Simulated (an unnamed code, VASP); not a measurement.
# Cross-check of CoRh2O4 between VASP and the unnamed code

Wanted: the spread between two codes on one cell, functional and k mesh.

Calculated with the unnamed code; plane waves, with VASP 6.6.1 beside it; single point at PBE, DFT+U.

In doubt: warnings of the run leave room for a lower electronic state, so energies may not be the lowest and differences between runs may mislead.

## 1. Set-up

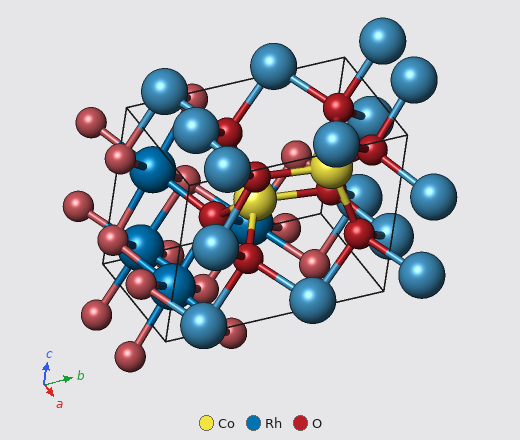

The starting structure, seen slightly off an axis (cobalt yellow, rhodium blue, oxygen red). Some periodic images of atoms are drawn too.

Structure file:

```cif
data_structure
_symmetry_space_group_name_H-M 'P 1'
_symmetry_Int_Tables_number 1
_cell_length_a 6.0129
_cell_length_b 6.0129
_cell_length_c 6.0129
_cell_angle_alpha 60.000
_cell_angle_beta 60.000
_cell_angle_gamma 60.000
_cell_volume 153.73
loop_
_atom_site_label
_atom_site_type_symbol
_atom_site_fract_x
_atom_site_fract_y
_atom_site_fract_z
_atom_site_occupancy
Co1 Co 0.50000 0.50000 0.50000 1
Co2 Co 0.75000 0.75000 0.75000 1
Rh3 Rh 0.12500 0.12500 0.62500 1
Rh4 Rh 0.12500 0.12500 0.12500 1
Rh5 Rh 0.12500 0.62500 0.12500 1
Rh6 Rh 0.62500 0.12500 0.12500 1
O7 O 0.88386 0.34841 0.88386 1
O8 O 0.88386 0.88386 0.88386 1
O9 O 0.88386 0.88386 0.34841 1
O10 O 0.36614 0.36614 0.90159 1
O11 O 0.36614 0.90159 0.36614 1
O12 O 0.34841 0.88386 0.88386 1
O13 O 0.36614 0.36614 0.36614 1
O14 O 0.90159 0.36614 0.36614 1
```

## 2. VASP: single point, PBE, DFT+U

With cell and atoms fixed, the geometry can't cause a difference; cores, projectors, grids and the points listed under the comparison can.

Lines of VASP's logs that name or quote its potential files are left out.

The input, INCAR:

```
SYSTEM = CoRh2O4
PREC = Normal
ENCUT = 480
EDIFF = 1E-06
NELM = 150
ISMEAR = -1
SIGMA = 0.02
LREAL = .FALSE.
ALGO = Normal
GGA = PE
NBANDS = 85
ISPIN = 2
MAGMOM = 3 3 1 1 1 1 0 0 0 0 0 0 0 0
LDAU = .TRUE.
LDAUTYPE = 2
LDAUL = 2 2 -1
LDAUU = 3.5 2 0
LDAUJ = 0 0 0
LDAUPRINT = 1
LASPH = .TRUE.
LMAXMIX = 4
LORBIT = 11
LWAVE = .FALSE.
LCHARG = .TRUE.
KPAR = 4
AMIX = 0.2
BMIX = 1E-04
AMIX_MAG = 0.8
BMIX_MAG = 1E-04
```

The input, POSCAR:

```
CoRh2O4
1.0
    0.0000000000      4.2517911642      4.2517911642
    4.2517911642      0.0000000000      4.2517911642
    4.2517911642      4.2517911642      0.0000000000
Co Rh O
2 4 8
Direct
    0.5000000000      0.5000000000      0.5000000000
    0.7500000000      0.7500000000      0.7500000000
    0.1250000000      0.1250000000      0.6250000000
    0.1250000000      0.1250000000      0.1250000000
    0.1250000000      0.6250000000      0.1250000000
    0.6250000000      0.1250000000      0.1250000000
    0.8838629600      0.3484111100      0.8838629600
    0.8838629600      0.8838629600      0.8838629600
    0.8838629600      0.8838629600      0.3484111100
    0.3661370400      0.3661370300      0.9015889000
    0.3661370300      0.9015889000      0.3661370400
    0.3484111100      0.8838629600      0.8838629600
    0.3661370400      0.3661370300      0.3661370400
    0.9015889000      0.3661370400      0.3661370300
```

The input, KPOINTS:

```
Automatic mesh
0
Gamma
6 6 6
0 0 0
```

The projector-augmented-wave data sets are Co, Rh_pv and O (PBE family, release 64).

On the command line:

```console
> mpirun -np 4 vasp_std
```

Numbers of over 12 decimals in the logs are rounded to 6 here.

Output:

```text
[banner, memory and clock lines left out]
running    4 mpi-ranks, on    1 nodes
 distrk:  each k-point on    1 cores,    4 groups
 distr:  one band on    1 cores,    1 groups

 POSCAR found type information on POSCAR CoRhO
 POSCAR found :  3 types and      14 ions
 LDA part: xc-table for (Slater+PW92), standard interpolation
 POSCAR, INCAR and KPOINTS ok, starting setup
 FFT: planning ... GRIDC
 FFT: planning ... GRID_SOFT
 FFT: planning ... GRID
 WAVECAR not read
 entering main loop
       N       E                     dE             d eps       ncg     rms          rms(c)
DAV:   1     0.161704373465E+04    0.16170E+04   -0.64583E+04  5576   0.160E+03
DAV:   2     0.818729656419E+02   -0.15352E+04   -0.14261E+04  5696   0.493E+02
DAV:   3    -0.885813132843E+02   -0.17045E+03   -0.15871E+03  5677   0.170E+02
DAV:   4    -0.963703998920E+02   -0.77891E+01   -0.76006E+01  6155   0.388E+01
DAV:   5    -0.965531073475E+02   -0.18271E+00   -0.18212E+00  6472   0.623E+00    0.663E+01
DAV:   6    -0.101655950015E+03   -0.51028E+01   -0.49890E+01  7620   0.929E+01    0.769E+01
DAV:   7    -0.795117782968E+02    0.22144E+02   -0.32388E+01  7410   0.668E+01    0.321E+01
DAV:   8    -0.826745322907E+02   -0.31628E+01   -0.83270E+00  7132   0.112E+01    0.246E+01
DAV:   9    -0.839920186220E+02   -0.13175E+01   -0.14148E+00  8307   0.110E+01    0.109E+01
DAV:  10    -0.848291591227E+02   -0.83714E+00   -0.47868E-01  7168   0.585E+00    0.308E+00
DAV:  11    -0.849032317221E+02   -0.74073E-01   -0.76750E-02  7692   0.305E+00    0.134E+00
DAV:  12    -0.849102082026E+02   -0.69765E-02   -0.35515E-02  7403   0.141E+00    0.653E-01
DAV:  13    -0.849157472443E+02   -0.55390E-02   -0.44931E-03  7238   0.722E-01    0.399E-01
DAV:  14    -0.849193829604E+02   -0.36357E-02   -0.24777E-03  7736   0.469E-01    0.181E-01
DAV:  15    -0.849195324287E+02   -0.14947E-03   -0.69640E-04  6328   0.139E-01    0.674E-02
DAV:  16    -0.849195308156E+02    0.16131E-05   -0.40510E-05  6752   0.775E-02    0.338E-02
DAV:  17    -0.849195246058E+02    0.62098E-05   -0.20995E-05  7584   0.576E-02    0.136E-02
DAV:  18    -0.849195252480E+02   -0.64217E-06   -0.80588E-06  6968   0.235E-02
   1 F= -.84919525E+02 E0= -.84919525E+02  d E =-.697237E-14  mag=     6.0002
```

Parts of OUTCAR (step 2):

```text
ion  position               nearest neighbor table
   1  0.500  0.500  0.500-  13 1.97  10 1.97  11 1.97  14 1.97
   2  0.750  0.750  0.750-   8 1.97   7 1.97   9 1.97  12 1.97
   3  0.125  0.125  0.625-  11 2.05  13 2.05  12 2.05   7 2.05  14 2.05   8 2.05   4 3.01   4 3.01
                             5 3.01   6 3.01   5 3.01   6 3.01
   4  0.125  0.125  0.125-  10 2.05  11 2.05  14 2.05   9 2.05  12 2.05   7 2.05   3 3.01   5 3.01
                             6 3.01   3 3.01   5 3.01   6 3.01
   5  0.125  0.625  0.125-  14 2.05   9 2.05  12 2.05  10 2.05   8 2.05  13 2.05   4 3.01   3 3.01
                             3 3.01   4 3.01   6 3.01   6 3.01
   6  0.625  0.125  0.125-  10 2.05  13 2.05   9 2.05   7 2.05  11 2.05   8 2.05   4 3.01   3 3.01
                             5 3.01   3 3.01   4 3.01   5 3.01
   7  0.884  0.348  0.884-   2 1.97   3 2.05   6 2.05   4 2.05
   8  0.884  0.884  0.884-   2 1.97   5 2.05   6 2.05   3 2.05
   9  0.884  0.884  0.348-   2 1.97   5 2.05   6 2.05   4 2.05
  10  0.366  0.366  0.902-   1 1.97   6 2.05   4 2.05   5 2.05
  11  0.366  0.902  0.366-   1 1.97   3 2.05   4 2.05   6 2.05
  12  0.348  0.884  0.884-   2 1.97   3 2.05   5 2.05   4 2.05
  13  0.366  0.366  0.366-   1 1.97   3 2.05   6 2.05   5 2.05
  14  0.902  0.366  0.366-   1 1.97   5 2.05   4 2.05   3 2.05

  LATTYP: Found a face centered cubic cell.
 ALAT       =     8.5035823284

 Subroutine GETGRP returns: Found 48 space group operations
 (whereof 24 operations were pure point group operations)

The static configuration has the point symmetry T_d .
 The point group associated with its full space group is O_h .

 Found     16 irreducible k-points:

   k-points           NKPTS =     16   k-points in BZ     NKDIM =     16   number of bands    NBANDS=     85

   dimension x,y,z NGX =    32 NGY =   32 NGZ =   32
   dimension x,y,z NGXF=    64 NGYF=   64 NGZF=   64

   ENCUT  =  480.0 eV  35.28 Ry    5.94 a.u.  10.74 10.74 10.74*2*pi/ulx,y,z

   NELECT =     126.0000    total number of electrons

 k-points in reciprocal lattice and weights: Automatic mesh
   0.00000000  0.00000000  0.00000000       0.005
   0.16666667  0.00000000  0.00000000       0.037
   0.33333333  0.00000000  0.00000000       0.037
   0.50000000  0.00000000  0.00000000       0.019
   0.16666667  0.16666667  0.00000000       0.028
   0.33333333  0.16666667  0.00000000       0.111
   0.50000000  0.16666667  0.00000000       0.111
  -0.33333333  0.16666667  0.00000000       0.111
  -0.16666667  0.16666667  0.00000000       0.056
[...]
-0.33333333  0.33333333  0.16666667       0.111
  -0.33333333  0.50000000  0.16666667       0.056

atom =   1  type =  1  l = 2

 onsite density matrix

spin component  1

  0.9846  0.0000  0.0000 -0.0000 -0.0000
  0.0000  0.9846  0.0000 -0.0000  0.0000
  0.0000  0.0000  0.9648 -0.0000  0.0000
 -0.0000 -0.0000 -0.0000  0.9846 -0.0000
 -0.0000  0.0000  0.0000 -0.0000  0.9648

spin component  2

  0.1257 -0.0000 -0.0000  0.0000  0.0000
 -0.0000  0.1257 -0.0000  0.0000 -0.0000
 -0.0000 -0.0000  0.9537  0.0000 -0.0000
  0.0000  0.0000  0.0000  0.1257 -0.0000
  0.0000 -0.0000 -0.0000 -0.0000  0.9537

 occupancies and eigenvectors

  o =  0.1257  v =  0.0000  0.0000  0.0000  0.0000  0.0000  0.0000 -0.7153 -0.0000  0.6988 -0.0000      0.0000  0.0000  0.0000  0.0000  0.0000  0.0000  0.0000  0.0000  0.0000  0.0000
  o =  0.1257  v =  0.0000  0.0000  0.0000  0.0000  0.0000  1.0000  0.0000  0.0000  0.0000  0.0000      0.0000  0.0000  0.0000  0.0000  0.0000  0.0000  0.0000  0.0000  0.0000  0.0000
  o =  0.1257  v =  0.0000  0.0000  0.0000  0.0000  0.0000  0.0000  0.6988 -0.0000  0.7153  0.0000      0.0000  0.0000  0.0000  0.0000  0.0000  0.0000  0.0000  0.0000  0.0000  0.0000
  o =  0.9537  v =  0.0000  0.0000  0.0000  0.0000  0.0000  0.0000 -0.0000  0.9927  0.0000  0.1209      0.0000  0.0000  0.0000  0.0000  0.0000  0.0000  0.0000  0.0000  0.0000  0.0000
  o =  0.9537  v =  0.0000  0.0000  0.0000  0.0000  0.0000  0.0000  0.0000  0.1209  0.0000 -0.9927      0.0000  0.0000  0.0000  0.0000  0.0000  0.0000  0.0000  0.0000  0.0000  0.0000
  o =  0.9648  v =  0.0000 -0.0000  0.9878  0.0000 -0.1559  0.0000  0.0000  0.0000  0.0000  0.0000      0.0000  0.0000  0.0000  0.0000  0.0000  0.0000  0.0000  0.0000  0.0000  0.0000
  o =  0.9648  v =  0.0000 -0.0000  0.1559 -0.0000  0.9878  0.0000  0.0000  0.0000  0.0000  0.0000      0.0000  0.0000  0.0000  0.0000  0.0000  0.0000  0.0000  0.0000  0.0000  0.0000
  o =  0.9846  v =  1.0000  0.0000  0.0000  0.0000  0.0000  0.0000  0.0000  0.0000  0.0000  0.0000      0.0000  0.0000  0.0000  0.0000  0.0000  0.0000  0.0000  0.0000  0.0000  0.0000
[...]
o =  0.9274  v = -0.8165 -0.4082  0.0025  0.4082  0.0000  0.0000  0.0000  0.0000  0.0000  0.0000      0.0000  0.0000  0.0000  0.0000  0.0000  0.0000  0.0000  0.0000  0.0000  0.0000

 average (electrostatic) potential at core
       1 -82.0307       2 -82.0307       3 -75.4796       4 -75.4796       5 -75.4796
       6 -75.4796       7 -69.1314       8 -69.1314       9 -69.1314      10 -69.1314
      11 -69.1314      12 -69.1314      13 -69.1314      14 -69.1314

 E-fermi :   7.0914

 spin component 1
 k-point     1 :       0.0000    0.0000    0.0000
  band No.  band energies     occupation
    ...
     62       5.7618      1.00000
     63       5.7618      1.00000
     64       6.1877      1.00000
     65       6.1877      1.00000
     66       6.1877      1.00000
     67       9.5837      0.00000
     68       9.5837      0.00000
     69       9.5837      0.00000
     70       9.6205      0.00000
     71       9.6808      0.00000
    ...

 k-point     2 :       0.1667    0.0000    0.0000
  band No.  band energies     occupation
    ...
     62       5.8051      1.00000
     63       5.8052      1.00000
     64       6.1669      1.00000
     65       6.1669      1.00000
     66       6.1988      1.00000
     67       9.4619      0.00000
     68       9.5111      0.00000
     69       9.5112      0.00000
     70       9.5754      0.00000
     71       9.5755      0.00000
    ...

 k-point     3 :       0.3333    0.0000    0.0000
  band No.  band energies     occupation
    ...
     62       5.8905      1.00000
     63       5.8906      1.00000
     64       6.1335      1.00000
     65       6.1335      1.00000
     66       6.1996      1.00000
     67       9.2356      0.00000
     68       9.3446      0.00000
     69       9.3447      0.00000
     70       9.3592      0.00000
     71       9.3592      0.00000
    ...

 k-point     4 :       0.5000    0.0000    0.0000
  band No.  band energies     occupation
    ...
     62       5.9086      1.00000
     63       5.9087      1.00000
     64       6.1288      1.00000
     65       6.1288      1.00000
     66       6.1919      1.00000
     67       9.1263      0.00000
     68       9.2377      0.00000
     69       9.2377      0.00000
     70       9.2764      0.00000
     71       9.2764      0.00000
    ...

 k-point     5 :       0.1667    0.1667    0.0000
  band No.  band energies     occupation
    ...
     62       5.8176      1.00000
     63       5.8176      1.00000
     64       6.1616      1.00000
     65       6.2154      1.00000
     66       6.2154      1.00000
     67       9.2231      0.00000
     68       9.3620      0.00000
     69       9.5237      0.00000
     70       9.5237      0.00000
     71       9.6244      0.00000
    ...

 k-point     6 :       0.3333    0.1667    0.0000
  band No.  band energies     occupation
    ...
     62       5.8876      1.00000
     63       5.9328      1.00000
     64       6.1798      1.00000
     65       6.2519      1.00000
     66       6.2667      1.00000
     67       8.9386      0.00000
     68       9.1371      0.00000
     69       9.3351      0.00000
     70       9.3558      0.00000
     71       9.5224      0.00000
    ...

  Total        5.1795662      5.1795662      5.1795662     -0.0000000      0.0000000     -0.0000000
  in kB       53.9831473     53.9831473     53.9831473     -0.0000000      0.0000000     -0.0000000
  external PRESSURE =      53.9831473 kB  Pullay stress =       0.0000000 kB

  energy-cutoff  :      480.00
  volume of cell :      153.73
      direct lattice vectors                 reciprocal lattice vectors
     0.000000000  4.251791164  4.251791164    -0.117597497  0.117597497  0.117597497
     4.251791164  0.000000000  4.251791164     0.117597497 -0.117597497  0.117597497
     4.251791164  4.251791164  0.000000000     0.117597497  0.117597497 -0.117597497

 POSITION                                       TOTAL-FORCE (eV/Angst)
 -----------------------------------------------------------------------------------
      4.25179      4.25179      4.25179         0.000000      0.000000      0.000000
      6.37769      6.37769      6.37769         0.000000      0.000000      0.000000
      3.18884      3.18884      1.06295         0.000000      0.000000      0.000000
      1.06295      1.06295      1.06295         0.000000      0.000000      0.000000
      3.18884      1.06295      3.18884         0.000000      0.000000      0.000000
      1.06295      3.18884      3.18884         0.000000      0.000000      0.000000
      5.23937      7.51600      5.23937        -0.086022      0.086022     -0.086022
      7.51600      7.51600      7.51600         0.086022      0.086022      0.086022
      5.23937      5.23937      7.51600        -0.086022     -0.086022      0.086022
      5.39011      5.39011      3.11348         0.086022      0.086022     -0.086022
      5.39011      3.11348      5.39011         0.086022     -0.086022      0.086022
      7.51600      5.23937      5.23937         0.086022     -0.086022     -0.086022
      3.11348      3.11348      3.11348        -0.086022     -0.086022     -0.086022
      3.11348      5.39011      5.39011        -0.086022      0.086022      0.086022
 -----------------------------------------------------------------------------------
    total drift:                                0.000049     -0.000000      0.000049

  FREE ENERGIE OF THE ION-ELECTRON SYSTEM (eV)
  ---------------------------------------------------
  free  energy   TOTEN  =       -84.9195252480 eV

  energy  without entropy=      -84.9195252480  energy(sigma->0) =      -84.91952525

 total charge
# of ion       s       p       d       tot
------------------------------------------
    1        0.340   0.406   7.143   7.889
    2        0.340   0.406   7.143   7.889
    3        0.325   6.306   7.080  13.711
    4        0.325   6.306   7.080  13.711
    5        0.325   6.306   7.080  13.711
    6        0.325   6.306   7.080  13.711
    7        1.557   3.442   0.000   4.999
    8        1.557   3.442   0.000   4.999
    9        1.557   3.442   0.000   4.999
   10        1.557   3.442   0.000   4.999
   11        1.557   3.442   0.000   4.999
   12        1.557   3.442   0.000   4.999
   13        1.557   3.442   0.000   4.999
   14        1.557   3.442   0.000   4.999
--------------------------------------------------
tot         14.436  53.573  42.605 110.614

 magnetization (x)
# of ion       s       p       d       tot
------------------------------------------
    1        0.015   0.045   2.597   2.657
    2        0.015   0.045   2.597   2.657
    3        0.003   0.004   0.044   0.051
    4        0.003   0.004   0.044   0.051
    5        0.003   0.004   0.044   0.051
    6        0.003   0.004   0.044   0.051
    7        0.005   0.034   0.000   0.039
    8        0.005   0.034   0.000   0.039
    9        0.005   0.034   0.000   0.039
   10        0.005   0.034   0.000   0.039
   11        0.005   0.034   0.000   0.039
   12        0.005   0.034   0.000   0.039
   13        0.005   0.034   0.000   0.039
   14        0.005   0.034   0.000   0.039
--------------------------------------------------
tot          0.081   0.375   5.372   5.828

[... 6 further parts left out ...]
```

The run ends at a pressure of 5.40 GPa, with forces up to 0.15 eV/Å.

(Part 1 of 2 ends here.)

[Lines on the potential files, build, host, timing and source positions are cut from VASP's logs without a mark.]

[Logs are printed without paths, hosts, clocks, repeated set-up lines and the standing remarks that a program may print on its own settings, such as how far it seeks lower states.]

[Hosts, paths, dates, database ids (printed as entryN), source tags and the programs' standing remarks are cut or masked in the printed files.]
